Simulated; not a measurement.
Single-point calculation, with input and output: SnO₂ (charge +0.25)

- system: SnO₂ (I4/m, 12 atoms in the cell, total charge +0.25)
- method: DFT PBE, scalar-relativistic, plane waves, PAW, no spin polarisation

The structure derives from a Materials Project entry. Figures and captions count atoms from 1; the log counts them from 0 in places.

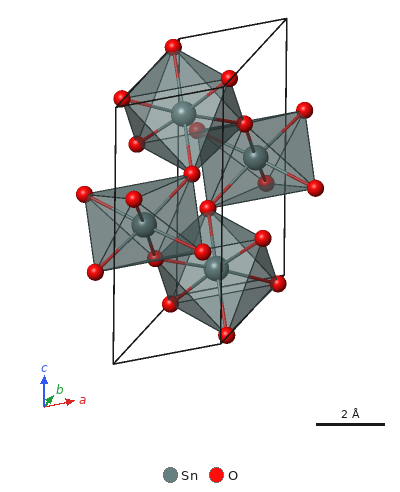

*The input geometry (polyhedral view of the cell of the calculation, seen slightly off an axis; polyhedra are completed across the faces of the cell).*

**Input**
```yaml
crystal:
  lattice:
    - [0.0, 0.0, 3.232466]
    - [-5.37331, 5.37331, 1.616233]
    - [-5.37331, -5.37331, 1.616233]
  atoms:
    - { symbol: Sn, position: [0.1689325, 0.182144, 0.479991] }
    - { symbol: Sn, position: [0.3510765, 0.479991, 0.817856] }
    - { symbol: Sn, position: [0.6489235, 0.520009, 0.182144] }
    - { symbol: Sn, position: [0.8310675, 0.817856, 0.520009] }
    - { symbol: O, position: [0.4570395, 0.704005, 0.381916] }
    - { symbol: O, position: [0.1610445, 0.381916, 0.295995] }
    - { symbol: O, position: [0.8389555, 0.618084, 0.704005] }
    - { symbol: O, position: [0.5429605, 0.295995, 0.618084] }
    - { symbol: O, position: [0.7943985, 0.050673, 0.36053] }
    - { symbol: O, position: [0.8450715, 0.36053, 0.949327] }
    - { symbol: O, position: [0.2056015, 0.949327, 0.63947] }
    - { symbol: O, position: [0.1549285, 0.63947, 0.050673] }
total_charge: 0.25
basis:
  ecutwfc: 500
  fft_grid_basis: typed
kpoints:
  mp_grid: { grid: [8, 8, 8] }
hamiltonian:
  xc: pbe
  pseudopotentials: { kind: paw }
scf:
  occupations: { method: gaussian, width: 0.05 }
output:
  forces: true
  stress: true
  eigenvalues: true
  bader: true
  write_density: true
  volumetric_format: npy
```

Run as:
```bash
dft run input.yaml --threads 2 --pin off --max-ram 4096MiB --backend cpu --events-out ev --progress --plain --runs-dir out
```

**The program's output**
```
Engine: dft, x86_64-unknown-linux-gnu
Pseudopotentials: kind: paw
Pseudopotential: Sn, paw, valence charge 14, recommended cutoff 420 eV (normal), Sn.paw
Pseudopotential: O, paw, valence charge 6, recommended cutoff 420 eV (normal), O.paw
Functional definition: PBE
  parameter kappa = 0.804
  parameter beta = 0.06672455060314922
  exchange = pbe_x(kappa = kappa, mu = beta*pi^2/3)
  correlation = pbe_c(beta = beta)
Crystal: 12 atoms, lattice volume = 186.658 Å³
Basis set: ecut = 500 eV, 4693 PW (Γ), exchange–correlation on 48×120×120 points (8 copies of the dense FFT grid, shifted against one another)
Bands: 64, of which v1, the nominal top of the filled ones, is band 52 counted from 1 (51 counted from 0)
Symmetry: 8 space group operations
Space group: I4/m (ITA 87), of the structure as read, at distance tolerance 5.7e-5 Å
k-points: 78 of 512
Non-local potential: Sn, projectors of the file, l = 0: 2, l = 1: 2, l = 2: 2, l = 3: 2
Non-local potential: O, projectors of the file, l = 0: 2, l = 1: 2, l = 2: 1
PAW form: soft (Blöchl's): semilocal exchange-correlation on the pseudo side does not see the compensation charge
PAW one-centre angular grid: Sn, 590 points (default); XC on 64 Gauss nodes
PAW one-centre angular grid: O, 110 points (default); XC on 64 Gauss nodes
Initial density: superposition of atomic densities (neutral atoms scaled as one to the charged cell's electrons: chi_scale 0, normalization atom), corrected by the library's trained network
Initial wavefunctions: pseudopotential atomic-orbital guess
Functional: x = pbe(κ = 0.804, μ = 0.2195149727645171), c = pbe(β = 0.06672455060314922)
SCF iter   1: F=—  HF=-28636.511124 eV  |F-HF|=—  |Δ(HF+E_count)|=         —  Δρ=6.38e-3  dr2=1.16e-1  ethr=1.77e-3  ⟨swp⟩=6.1  Hψ=20495  notcnv=0  defer=141
preconditioner: auto → LDOS  [metal: Δε(μ)=0.002 eV  Ē_g=18.992 eV  σ=0.050 eV  W_gap=0.02  n_scr=48 (ndim 8)  ℏωp=27.7 eV  f_vac=0.215  D(μ)=7.10/eV (n_scr^D=68)  β→1.0]
SCF iter   2: F=—  HF=-28636.487773 eV  |F-HF|=—  |Δ(HF+E_count)|=   2.34e-2  Δρ=4.28e-3  dr2=3.13e-2  ethr=1.12e-4  ⟨swp⟩=3.0  Hψ=10517  notcnv=0  defer=532
SCF iter   3: F=—  HF=-28636.477387 eV  |F-HF|=—  |Δ(HF+E_count)|=   1.04e-2  Δρ=1.94e-3  dr2=1.07e-2  ethr=3.01e-5  ⟨swp⟩=2.0  Hψ=8920  notcnv=0  defer=532
SCF iter   4: F=—  HF=-28636.476393 eV  |F-HF|=—  |Δ(HF+E_count)|=   9.94e-4  Δρ=1.48e-3  dr2=5.14e-3  ethr=1.03e-5  ⟨swp⟩=2.4  Hψ=8288  notcnv=0  defer=532
SCF iter   5: F=—  HF=-28636.475859 eV  |F-HF|=—  |Δ(HF+E_count)|=   5.34e-4  Δρ=7.10e-4  dr2=1.30e-3  ethr=4.96e-6  ⟨swp⟩=2.3  Hψ=7422  notcnv=0  defer=532
SCF iter   6: F=—  HF=-28636.475710 eV  |F-HF|=—  |Δ(HF+E_count)|=   1.49e-4  Δρ=2.65e-4  dr2=1.16e-4  ethr=1.26e-6  ⟨swp⟩=3.0  Hψ=8808  notcnv=0  defer=532
SCF iter   7: F=—  HF=-28636.475709 eV  |F-HF|=—  |Δ(HF+E_count)|=   1.05e-6  Δρ=7.58e-5  dr2=1.03e-5  ethr=1.12e-7  ⟨swp⟩=3.0  Hψ=9293  notcnv=0  defer=532
SCF iter   8: F=—  HF=-28636.475740 eV  |F-HF|=—  |Δ(HF+E_count)|=   3.12e-5  Δρ=2.15e-5  dr2=6.56e-7  ethr=9.88e-9  ⟨swp⟩=2.0  Hψ=8520  notcnv=0  defer=532
SCF iter   9: F=-28636.475740 eV  HF=-28636.475740 eV  |F-HF|=4.31e-9  |Δ(HF+E_count)|=   1.50e-8  Δρ=3.67e-6  dr2=1.28e-8  ethr=9.64e-11  ⟨swp⟩=14.6  Hψ=29973  notcnv=0
SCF 1 converged in 9 iterations: F = -28636.475740 eV  dr2 = 1.28e-8
  greatest PAW one-centre occupation: 0.996 electrons in one spin orbital (limit 2), on the Sn atom at site 3 (counted from 0), in its partial waves of l = 2
SCF converged after 9 iterations
Free energy (F): -28636.475740 eV
Harris-Foulkes:  -28636.475740 eV  (|F-HF|=4.31e-9)
Internal energy: -28636.467620 eV  (E = F + TS)
E sigma→0 (E₀):  -28636.471680 eV
Entropy (-TS):   -0.008120 eV (-0.677 meV/atom)
Fermi energy:    4.976841 eV
--- Per-component energies (eV) ---
  E_band       = -645.884258
  E_kinetic    = 2147.019135
  E_local      = -10252.888960  (includes V_loc(G=0)·N_el)
  E_nonlocal   = 267.333630
  E_hartree    = 5042.777563
  E_xc         = -2104.025375
  E_vxc        = -1119.694807  (∫ρ·V_xc dr)
  E_paw        = -17852.737500  (= ΣΔE_a)
  E_vpaw       = -1773.217859  (= ΣTr[D̂ρ^β])
  E_aug_tail   = 0.008256  (compensation charges beyond the density's cutoff)
  E_ewald      = -5883.954369
  E_smearing   = -0.008120  (= −TS)
  E_closure    = -0.000000  (closes the sum)
  E_deformation_potential = 3.422336  (in the stress; not in F)
  Σ components = -28636.475740   (vs F -28636.475740, Δ=0.00e0)
--- Forces (eV/Å), atoms counted from 1 ---
  atom   1  Sn    -0.15174203     0.05908402    -0.00000000
  atom   2  Sn     0.05908402     0.15174203     0.00000000
  atom   3  Sn    -0.05908402    -0.15174203     0.00000000
  atom   4  Sn     0.15174203    -0.05908402    -0.00000000
  atom   5  O     -0.10590743    -0.04925363    -0.00000000
  atom   6  O     -0.04925363     0.10590743     0.00000000
  atom   7  O      0.04925363    -0.10590743     0.00000000
  atom   8  O      0.10590743     0.04925363     0.00000000
  atom   9  O     -0.22264267    -0.21859371    -0.00000000
  atom  10  O     -0.21859371     0.22264267     0.00000000
  atom  11  O      0.22264267     0.21859371     0.00000000
  atom  12  O      0.21859371    -0.22264267     0.00000000
  max |Σ_I F_I| component: 2.78e-17 eV/Å
--- Stress (GPa, compression-positive) ---
        0.216406      -0.000000      -0.000000
        0.000000       0.216406       0.000000
       -0.000000       0.000000       0.132125
  P = ⅓ Tr σ = 0.1883 GPa (1.883 kbar)
--- Band table (eV; the first three rows and the last of 78) ---
  k-point 0: bands = ["-15.3876", "-15.3876", "-15.2165", "-14.8267", "-14.7244", "-14.6862", "-14.6731", "-14.6731", "-14.6730", "-14.6730", "-14.6337", "-14.6202", "-14.5770", "-14.5590", "-14.5065", "-14.5065", "-14.5011", "-14.5011", "-14.4470", "-14.4347", "-13.0642", "-12.3110", "-11.8954", "-11.8954", "-11.5938", "-10.7068", "-10.2874", "-10.2874", "-1.1901", "-0.7833", "-0.7833", "0.9207", "1.6359", "2.3169", "2.3169", "2.5398", "2.5544", "2.5678", "2.5678", "3.2447", "3.5772", "3.7938", "3.9428", "4.2013", "4.2013", "4.3349", "4.3937", "4.3937", "4.4824", "4.8035", "4.8035", "4.9137", "6.8337", "9.7477", "9.7477", "10.1090", "11.8124", "11.8124", "12.2652", "12.4042", "14.3109", "15.4463", "15.7462", "15.7462"]
  k-point 1: bands = ["-15.3999", "-15.3880", "-15.1930", "-14.8337", "-14.7242", "-14.6940", "-14.6732", "-14.6731", "-14.6726", "-14.6688", "-14.6332", "-14.6207", "-14.5776", "-14.5626", "-14.5067", "-14.5064", "-14.5011", "-14.5007", "-14.4465", "-14.4351", "-13.0487", "-12.3546", "-11.8885", "-11.8673", "-11.5740", "-10.7766", "-10.2813", "-10.2448", "-1.3378", "-0.7992", "-0.5892", "0.9390", "1.6214", "2.2616", "2.3169", "2.3899", "2.5973", "2.6201", "2.6598", "3.2813", "3.5466", "3.7835", "3.9336", "4.1966", "4.2011", "4.3307", "4.3472", "4.4028", "4.4795", "4.7689", "4.8009", "4.9320", "6.9489", "9.5603", "9.7750", "10.2294", "11.7985", "11.8247", "12.2716", "12.3938", "14.2934", "15.3521", "15.7276", "15.7855"]
  k-point 2: bands = ["-15.4223", "-15.3890", "-15.1387", "-14.8570", "-14.7238", "-14.7062", "-14.6734", "-14.6731", "-14.6715", "-14.6646", "-14.6318", "-14.6221", "-14.5790", "-14.5704", "-14.5070", "-14.5059", "-14.5010", "-14.4999", "-14.4451", "-14.4364", "-13.0046", "-12.4567", "-11.8778", "-11.7901", "-11.5301", "-10.9254", "-10.2660", "-10.1716", "-1.5336", "-0.8365", "-0.2667", "0.9821", "1.5843", "2.1564", "2.1823", "2.3168", "2.6566", "2.7488", "2.7713", "3.3372", "3.4618", "3.7500", "3.9316", "4.1809", "4.1886", "4.2007", "4.3748", "4.4275", "4.4708", "4.7008", "4.7986", "4.9552", "7.2434", "9.2170", "9.8406", "10.3827", "11.7686", "11.8673", "12.2645", "12.3699", "14.2637", "15.2135", "15.7009", "15.7731"]
  k-point 77: bands = ["-15.4788", "-15.4112", "-15.4112", "-15.3065", "-14.9236", "-14.7792", "-14.7792", "-14.6512", "-14.6301", "-14.6137", "-14.6070", "-14.6070", "-14.4990", "-14.4936", "-14.4936", "-14.4802", "-14.4530", "-14.4530", "-14.4517", "-14.4489", "-11.7707", "-11.6599", "-11.6599", "-11.4603", "-10.2167", "-10.1241", "-10.1241", "-10.0250", "-1.6671", "-1.4341", "-1.2972", "-1.2972", "0.8174", "0.8174", "0.9359", "1.2232", "1.4069", "1.4694", "1.4694", "2.1563", "3.4767", "3.6999", "3.6999", "4.1072", "4.2390", "4.2390", "4.2527", "4.2655", "4.3451", "4.6634", "4.6634", "4.8647", "10.3319", "10.5664", "10.8578", "10.8578", "12.9273", "13.2096", "13.2096", "14.8198", "15.2160", "15.6607", "15.6607", "15.8225"]
--- Bader charges: 12 sites ---
  site symbol  charge [e]  shift [e]
     0     Sn      2.4194     0.0121
     1     Sn      2.4194     0.0121
     2     Sn      2.4194     0.0121
     3     Sn      2.4194     0.0121
     4      O     -1.2088     0.0063
     5      O     -1.2088     0.0063
     6      O     -1.2088     0.0063
     7      O     -1.2088     0.0063
     8      O     -1.1481     0.0058
     9      O     -1.1481     0.0058
    10      O     -1.1481     0.0058
    11      O     -1.1481     0.0058
  estimated error of the sums over rays = 2.5e-4 e
```

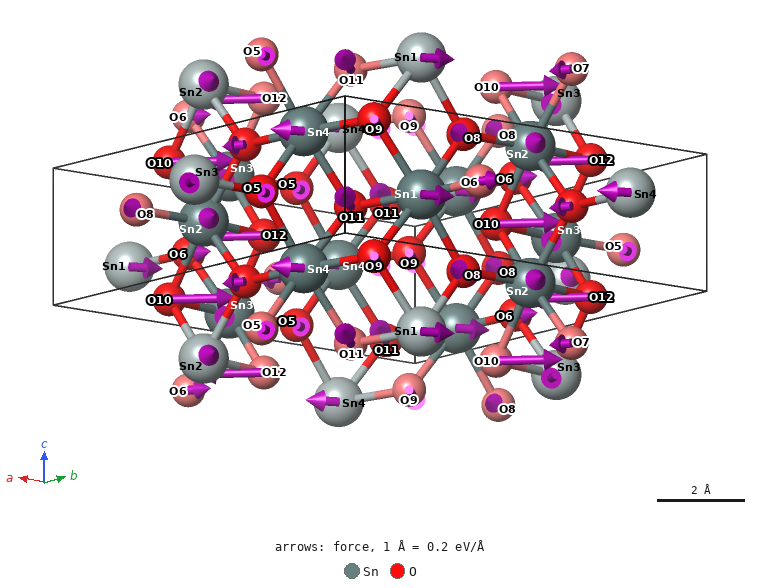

*Forces on the atoms as pink arrows (ball-and-stick view of the cell 2 times as large as that of the calculation, set on its symmetry axes, seen at an oblique angle; neighbours outside the cell are drawn fainter; atoms are numbered from 1 in the order of the input).*

The largest act on O9, O10, O11, O12 (0.31 eV/Å); all 4 Sn atoms (0.16 eV/Å); O5, O6, O7, O8 (0.12 eV/Å). The geometry is not a stationary point of this energy.

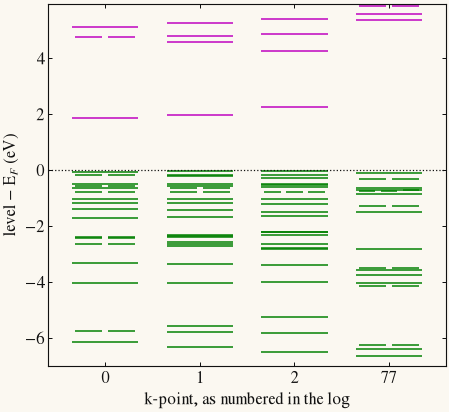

*Kohn–Sham levels near the Fermi level (dotted) at the few k-points that the log prints; levels within 0.02 eV of each other stand side by side.*

The system is metallic on the full mesh.

**Summary**

```json
{"quantity": "outcome", "value": "converged"}
{"quantity": "space group (tolerance 0.01 Å)", "value": "I4/m (87)"}
{"quantity": "electrons treated", "value": "103.750"}
{"quantity": "free energy", "value": "−28636.4757 eV"}
{"quantity": "Fermi energy", "value": "4.977 eV"}
{"quantity": "gap on the k-point mesh", "value": "none (metallic)"}
{"quantity": "pressure", "value": "0.19 GPa"}
{"quantity": "largest force (length of the vector)", "value": "0.312 eV/Å"}
{"quantity": "hardware", "value": "2 threads of AMD EPYC (Zen 5), 128 GiB of memory available, shared host"}
{"quantity": "wall time", "value": "56 s (CPU time 1.9 min)"}
{"quantity": "peak memory", "value": "1.1 GiB"}
```
